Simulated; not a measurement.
# FGeH₆NOSi: single points with varied inputs

How do the results and run time of FGeH₆NOSi respond when the settings are drawn wide?

Computed with an electronic-structure code, Gaussian basis. Level: the settings change from run to run.

### 1 The molecule

An earlier PBE0-D4 in a triple-zeta def2 set relaxation fixed the geometry.

SMILES `O[SiH](F)[NH][GeH3]`, 11 atoms, charge 0, spin multiplicity 1.

Atoms are counted from 1 here; the program's logs count them from 0.

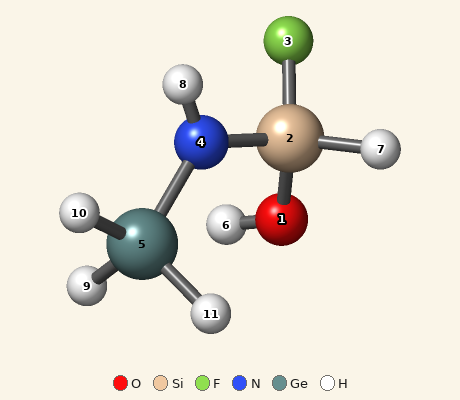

The geometry (oxygen red, silicon light orange, fluorine green, nitrogen blue, germanium teal, hydrogen white); atoms are numbered from 1 in the order of the file.

### 2 B3LYP/aug-cc-pVTZ

Input file in.yaml:

```yaml
crystal:
  periodic: [false, false, false]
  atoms:
    - {symbol: O, position_ang: [0.501572, 0.843105, 1.802263]}
    - {symbol: Si, position_ang: [0.428087, -0.682477, 1.230471]}
    - {symbol: F, position_ang: [-0.429992, -1.642008, 2.175650]}
    - {symbol: N, position_ang: [-0.321788, -0.693968, -0.292768]}
    - {symbol: Ge, position_ang: [-0.220851, 0.611515, -1.592772]}
    - {symbol: H, position_ang: [-0.311527, 1.350293, 1.840289]}
    - {symbol: H, position_ang: [1.815455, -1.175070, 1.284678]}
    - {symbol: H, position_ang: [-0.784681, -1.541201, -0.584786]}
    - {symbol: H, position_ang: [-1.002348, 1.858318, -1.140444]}
    - {symbol: H, position_ang: [-0.854347, 0.017805, -2.858729]}
    - {symbol: H, position_ang: [1.245919, 0.996688, -1.843151]}
basis:
  gaussian: {orbitals: aug-cc-pVTZ}
hamiltonian: {xc: {name: B3LYP}}
output: {forces: true}
```

Launch:

```console
$ dft run in.yaml --threads 2 --pin off --events-out ev --progress --plain --max-ram 31744MiB --backend cuda --devices 0, --max-vram 18GiB
```

The program printed, cut to the lines that bear on the results:

```text
Functional definition: B3LYP
  name "B3LYP"
  cite "Stephens, Devlin, Chabalowski & Frisch, J. Phys. Chem. 98, 11623 (1994) doi:10.1021/j100096a001"
  cite "Becke, Phys. Rev. A 38, 3098 (1988) doi:10.1103/PhysRevA.38.3098"
  cite "Lee, Yang & Parr, Phys. Rev. B 37, 785 (1988) doi:10.1103/PhysRevB.37.785"
  cite "Vosko, Wilk & Nusair, Can. J. Phys. 58, 1200 (1980) doi:10.1139/p80-159"
[...]
1852 factors; their error is unknown
[...]
mean field -70757.73342960 eV, -2600.2987422235 hartree, gradient 4.7e-5 eV, S^2 0.000000; 0 other end points of the search recorded, 0 dependent functions left out
[...]
reference -70757.73378348 eV, -2600.2987552282 hartree; 38, 38 occupied and 347, 347 virtual orbitals, 1852 factors
Total energy: -70757.73378348 eV, -2600.2987552282 hartree
Atom 0 at     0.501572     0.843105     1.802263 Å, force     0.031842     0.373855     0.172769 eV/Å
Atom 1 at     0.428087    -0.682477     1.230471 Å, force     0.459220    -0.154003    -0.192274 eV/Å
Atom 2 at    -0.429992    -1.642008     2.175650 Å, force    -0.283932    -0.333892     0.346040 eV/Å
Atom 3 at    -0.321788    -0.693968    -0.292768 Å, force    -0.123484    -0.150361    -0.118609 eV/Å
Atom 4 at    -0.220851     0.611515    -1.592772 Å, force    -0.020603     0.165921    -0.231411 eV/Å
Atom 5 at    -0.311527     1.350293     1.840289 Å, force    -0.029543     0.080488     0.032526 eV/Å
Atom 6 at     1.815455    -1.175070     1.284678 Å, force    -0.038188     0.012291     0.005614 eV/Å
Atom 7 at    -0.784681    -1.541201    -0.584786 Å, force    -0.004681    -0.002110    -0.007294 eV/Å
Atom 8 at    -1.002348     1.858318    -1.140444 Å, force     0.009468    -0.005190    -0.011991 eV/Å
Atom 9 at    -0.854347     0.017805    -2.858729 Å, force     0.008435     0.010955     0.006948 eV/Å
Atom 10 at     1.245919     0.996688    -1.843151 Å, force    -0.008535     0.002046    -0.002317 eV/Å
Dipole moment:    -0.209357     0.122998    -0.405820 e Å
```

Wall time 4.9 s (1 × H100 (card shared with other runs) with 2 threads of AMD EPYC 7R13, shared host); peak host memory 0.98 GiB.

Largest force 0.558 eV/Å, dipole 2.27 D.

### 3 PBEsol/ANO-RCC-VTZP

This run has atoms shaken by 0.03 Å.

Input file in.yaml:

```yaml
crystal:
  periodic: [false, false, false]
  atoms:
    - {symbol: O, position_ang: [0.539690, 0.837388, 1.781371]}
    - {symbol: Si, position_ang: [0.405132, -0.649706, 1.226198]}
    - {symbol: F, position_ang: [-0.415437, -1.639251, 2.221679]}
    - {symbol: N, position_ang: [-0.281962, -0.674234, -0.290544]}
    - {symbol: Ge, position_ang: [-0.162607, 0.587983, -1.551950]}
    - {symbol: H, position_ang: [-0.324037, 1.335266, 1.860980]}
    - {symbol: H, position_ang: [1.807837, -1.217422, 1.320798]}
    - {symbol: H, position_ang: [-0.742645, -1.575154, -0.582386]}
    - {symbol: H, position_ang: [-1.017808, 1.874257, -1.154432]}
    - {symbol: H, position_ang: [-0.825986, 0.045541, -2.867753]}
    - {symbol: H, position_ang: [1.236370, 0.988235, -1.799366]}
basis:
  gaussian: {orbitals: ANO-RCC-VTZP}
hamiltonian: {xc: {name: PBEsol}}
output: {forces: true}
```

Launch:

```console
$ dft run in.yaml --threads 2 --pin off --events-out ev --progress --plain --max-ram 31744MiB --backend cpu
```

The program printed, cut to the lines that bear on the results:

```text
Functional definition: PBEsol
  name "PBEsol"
  cite "Perdew et al., Phys. Rev. Lett. 100, 136406 (2008) doi:10.1103/PhysRevLett.100.136406"
  cite "Perdew, Burke & Ernzerhof, Phys. Rev. Lett. 77, 3865 (1996) doi:10.1103/PhysRevLett.77.3865"
  parent pbesol
[...]
1808 factors; their error is unknown
[...]
mean field -71273.04567758 eV, -2619.2361180455 hartree, gradient 4.4e-5 eV, S^2 0.000000; 0 other end points of the search recorded, 0 dependent functions left out
[...]
reference -71273.04576478 eV, -2619.2361212502 hartree; 38, 38 occupied and 213, 213 virtual orbitals, 1808 factors
Total energy: -71273.04576478 eV, -2619.2361212502 hartree
Relativity: scalar
Atom 0 at     0.539690     0.837388     1.781371 Å, force    -1.259344     2.334250     0.729711 eV/Å
Atom 1 at     0.405132    -0.649706     1.226198 Å, force     1.444399    -2.337702     0.860331 eV/Å
Atom 2 at    -0.415437    -1.639251     2.221679 Å, force    -0.183500     0.258964    -0.284112 eV/Å
Atom 3 at    -0.281962    -0.674234    -0.290544 Å, force    -1.360955    -2.156301    -0.423846 eV/Å
Atom 4 at    -0.162607     0.587983    -1.551950 Å, force    -1.711416     1.262518    -1.240972 eV/Å
Atom 5 at    -0.324037     1.335266     1.860980 Å, force     1.151320    -0.457440    -0.076415 eV/Å
Atom 6 at     1.807837    -1.217422     1.320798 Å, force    -0.375882     0.249862    -0.116074 eV/Å
Atom 7 at    -0.742645    -1.575154    -0.582386 Å, force     0.534086     1.138668     0.276371 eV/Å
Atom 8 at    -1.017808     1.874257    -1.154432 Å, force     0.452213    -0.599656    -0.076244 eV/Å
Atom 9 at    -0.825986     0.045541    -2.867753 Å, force     0.283643     0.051002     0.473845 eV/Å
Atom 10 at     1.236370     0.988235    -1.799366 Å, force     1.025437     0.255836    -0.122598 eV/Å
Dipole moment:    -0.238938     0.145771    -0.399165 e Å
```

Wall time 12 s (2 threads of AMD EPYC 7R13, shared host); peak memory 0.56 GiB.

Largest force 2.879 eV/Å, dipole 2.34 D.

### 4 HSE06/6-31G

Options: charge -1, multiplicity 2, atoms shaken by 0.15 Å, the search for lower states set to light.

Input file in.yaml:

```yaml
crystal:
  periodic: [false, false, false]
  atoms:
    - {symbol: O, position_ang: [0.257472, 0.871111, 1.639177]}
    - {symbol: Si, position_ang: [0.533995, -0.666903, 1.222362]}
    - {symbol: F, position_ang: [-0.202172, -1.655643, 2.382005]}
    - {symbol: N, position_ang: [-0.200940, -0.816894, -0.410046]}
    - {symbol: Ge, position_ang: [-0.070238, 0.739271, -1.457614]}
    - {symbol: H, position_ang: [-0.289817, 1.413311, 1.538735]}
    - {symbol: H, position_ang: [1.784650, -1.082934, 1.239956]}
    - {symbol: H, position_ang: [-0.690464, -1.556007, -0.646458]}
    - {symbol: H, position_ang: [-0.799706, 1.710478, -1.170938]}
    - {symbol: H, position_ang: [-0.807493, 0.049888, -2.793685]}
    - {symbol: H, position_ang: [1.470681, 0.765018, -1.914643]}
basis:
  gaussian: {orbitals: 6-31G}
total_charge: -1
magnetization: {spin_polarized: true, initial_magnetization: 1}
hamiltonian: {xc: {name: HSE06}}
scf: {lower_state_search: light}
```

Same command.

The program printed, cut to the lines that bear on the results:

```text
Functional definition: HSE06
  name "HSE06"
  cite "Heyd, Scuseria & Ernzerhof, J. Chem. Phys. 118, 8207 (2003) doi:10.1063/1.1564060"
  cite "Krukau, Vydrov, Izmaylov & Scuseria, J. Chem. Phys. 125, 224106 (2006) doi:10.1063/1.2404663"
  cite "Heyd & Scuseria, J. Chem. Phys. 120, 7274 (2004) doi:10.1063/1.1668634"
  cite "Ernzerhof & Perdew, J. Chem. Phys. 109, 3313 (1998) doi:10.1063/1.476928"
  cite "Perdew, Burke & Ernzerhof, Phys. Rev. Lett. 77, 3865 (1996) doi:10.1103/PhysRevLett.77.3865"
  parent pbe
[...]
  # The whole range is PBE's own exchange, as in plane waves. The composition of these papers is wPBEh.
[...]
865 factors; integrals over basis functions are off by at most 7.1e-4 eV
125 factors; integrals over basis functions are off by at most 3.2e-7 eV
[...]
mean field -70714.63677664 eV, -2598.7149694391 hartree, gradient 1.2e-5 eV, S^2 0.751739; 4 other end points of the search recorded, 0 dependent functions left out
reference -70714.63682760 eV, -2598.7149713119 hartree; 39, 38 occupied and 42, 43 virtual orbitals, 865 factors
Total energy: -70714.63682760 eV, -2598.7149713119 hartree
```

It took 7 s on 2 threads of AMD EPYC 7R13, shared host.

⟨S²⟩ 0.752.

### 5 PBEsol/def2-mTZVPP

Options: D4 dispersion.

Input file in.yaml:

```yaml
crystal:
  periodic: [false, false, false]
  atoms:
    - {symbol: O, position_ang: [0.501572, 0.843105, 1.802263]}
    - {symbol: Si, position_ang: [0.428087, -0.682477, 1.230471]}
    - {symbol: F, position_ang: [-0.429992, -1.642008, 2.175650]}
    - {symbol: N, position_ang: [-0.321788, -0.693968, -0.292768]}
    - {symbol: Ge, position_ang: [-0.220851, 0.611515, -1.592772]}
    - {symbol: H, position_ang: [-0.311527, 1.350293, 1.840289]}
    - {symbol: H, position_ang: [1.815455, -1.175070, 1.284678]}
    - {symbol: H, position_ang: [-0.784681, -1.541201, -0.584786]}
    - {symbol: H, position_ang: [-1.002348, 1.858318, -1.140444]}
    - {symbol: H, position_ang: [-0.854347, 0.017805, -2.858729]}
    - {symbol: H, position_ang: [1.245919, 0.996688, -1.843151]}
basis:
  gaussian: {orbitals: def2-mTZVPP}
hamiltonian: {xc: {name: PBEsol}, dispersion: d4}
```

Same command.

The program printed:

```text
Functional definition: PBEsol
  name "PBEsol"
  cite "Perdew et al., Phys. Rev. Lett. 100, 136406 (2008) doi:10.1103/PhysRevLett.100.136406"
  cite "Perdew, Burke & Ernzerhof, Phys. Rev. Lett. 77, 3865 (1996) doi:10.1103/PhysRevLett.77.3865"
  parent pbesol
  exchange = pbesol_x
  correlation = pbesol_c
1392 factors; their error is unknown
mean field evaluation 1: about -70644.0240 eV, gradient 9.6e1 eV
mean field evaluation 2: about -70590.8052 eV, gradient 1.8e2 eV
mean field evaluation 4: about -70658.4315 eV, gradient 1.5e1 eV
mean field evaluation 8: about -70658.7321 eV, gradient 2.4e-1 eV
mean field evaluation 16: about -70658.7083 eV, gradient 1.5e-4 eV
mean field -70658.70831529 eV, -2596.6596363943 hartree, gradient 7.6e-5 eV, S^2 0.000000; 0 other end points of the search recorded, 0 dependent functions left out
reference -70658.70835484 eV, -2596.6596378478 hartree; 38, 38 occupied and 127, 127 virtual orbitals, 1392 factors
Total energy: -70658.79300816 eV, -2596.6627487998 hartree
```

Wall time 2.1 s (2 threads of AMD EPYC 7R13, shared host).

### 6 B3LYP5/aug-cc-pVDZ

Changes to in.yaml since step 5:

```diff
@@ -15,3 +15,4 @@
 basis:
-  gaussian: {orbitals: def2-mTZVPP}
-hamiltonian: {xc: {name: PBEsol}, dispersion: d4}
+  gaussian: {orbitals: aug-cc-pVDZ}
+hamiltonian: {xc: {name: B3LYP5}}
+output: {forces: true}
```

Same command.

The program printed, cut to the lines that bear on the results:

```text
Functional definition: B3LYP5
  name "B3LYP5"
  cite "Stephens, Devlin, Chabalowski & Frisch, J. Phys. Chem. 98, 11623 (1994) doi:10.1021/j100096a001"
  cite "Becke, Phys. Rev. A 38, 3098 (1988) doi:10.1103/PhysRevA.38.3098"
  cite "Lee, Yang & Parr, Phys. Rev. B 37, 785 (1988) doi:10.1103/PhysRevB.37.785"
  cite "Vosko, Wilk & Nusair, Can. J. Phys. 58, 1200 (1980) doi:10.1139/p80-159"
[...]
1846 factors; integrals over basis functions are off by at most 7.9e-4 eV
[...]
mean field -70744.94559574 eV, -2599.8287979969 hartree, gradient 2.3e-5 eV, S^2 0.000000; 0 other end points of the search recorded, 0 dependent functions left out
[...]
reference -70744.94595692 eV, -2599.8288112700 hartree; 38, 38 occupied and 148, 148 virtual orbitals, 1846 factors
Total energy: -70744.94595692 eV, -2599.8288112700 hartree
[...]
Atom 1 at     0.428087    -0.682477     1.230471 Å, force     1.169322    -0.304727    -0.741388 eV/Å
Atom 2 at    -0.429992    -1.642008     2.175650 Å, force    -0.946854    -1.056478     1.033019 eV/Å
Atom 3 at    -0.321788    -0.693968    -0.292768 Å, force    -0.351945    -0.215608    -0.369479 eV/Å
Atom 4 at    -0.220851     0.611515    -1.592772 Å, force     0.008228     0.370839    -0.393547 eV/Å
Atom 5 at    -0.311527     1.350293     1.840289 Å, force    -0.188718     0.154172     0.030963 eV/Å
Atom 6 at     1.815455    -1.175070     1.284678 Å, force     0.154154    -0.052573     0.029106 eV/Å
Atom 7 at    -0.784681    -1.541201    -0.584786 Å, force    -0.112049    -0.223931    -0.058843 eV/Å
Atom 8 at    -1.002348     1.858318    -1.140444 Å, force    -0.047689     0.076976     0.021353 eV/Å
Atom 9 at    -0.854347     0.017805    -2.858729 Å, force    -0.038121    -0.039352    -0.076975 eV/Å
Atom 10 at     1.245919     0.996688    -1.843151 Å, force     0.097828     0.025828    -0.016854 eV/Å
Dipole moment:    -0.202988     0.123674    -0.410855 e Å
```

Wall time 9.5 s (2 threads of AMD EPYC 7R13, shared host); peak memory 0.67 GiB.

Largest force 1.755 eV/Å, dipole 2.28 D.

(Part 1 of 2 ends here.)
